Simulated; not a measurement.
# Bands of NbTe₂ along high-symmetry lines

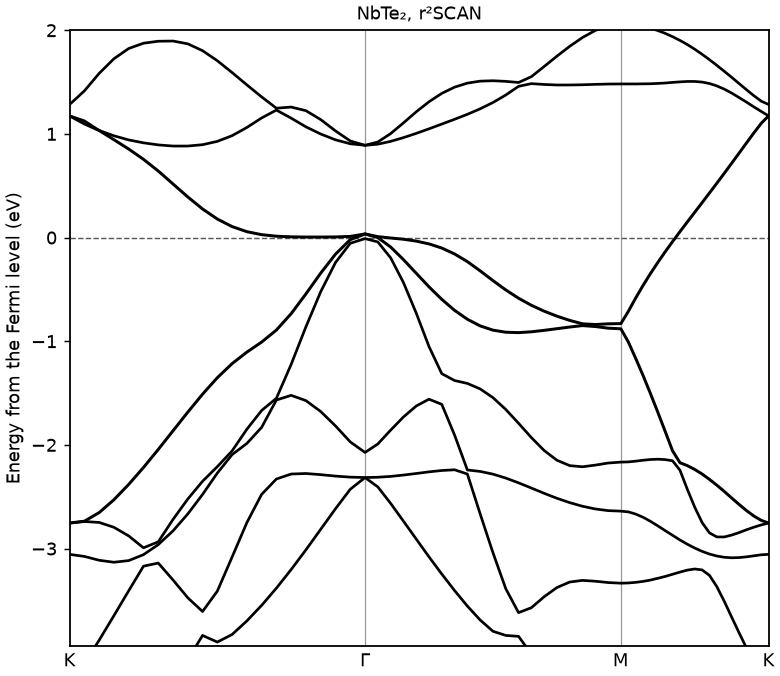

A single layer of NbTe₂ with a hexagonal cell, 3.6 Å from its lowest to its highest nuclei; a = 3.720 Å in the plane. These bands were computed with r²SCAN (a plane-wave cutoff of 500 eV and 18 × 18 × 1 k-points). Zero is the Fermi level.

Two bands cross the Fermi level on these lines, so there is no gap. The lowest of them runs from −2.75 eV at K to 0.04 eV at Γ. Another, higher up, runs from −0.84 eV between M and Γ (about 10 % of the way from M) to 1.17 eV at K. Spin–orbit coupling is left out.

Cost of the run (SCF, bands and DOS, r2SCAN, NbTe2, 3 atoms, k-mesh 18×18×1, cutoff 500 eV): 8.7 s of wall time on 8 threads of Arm Neoverse V1, shared host.
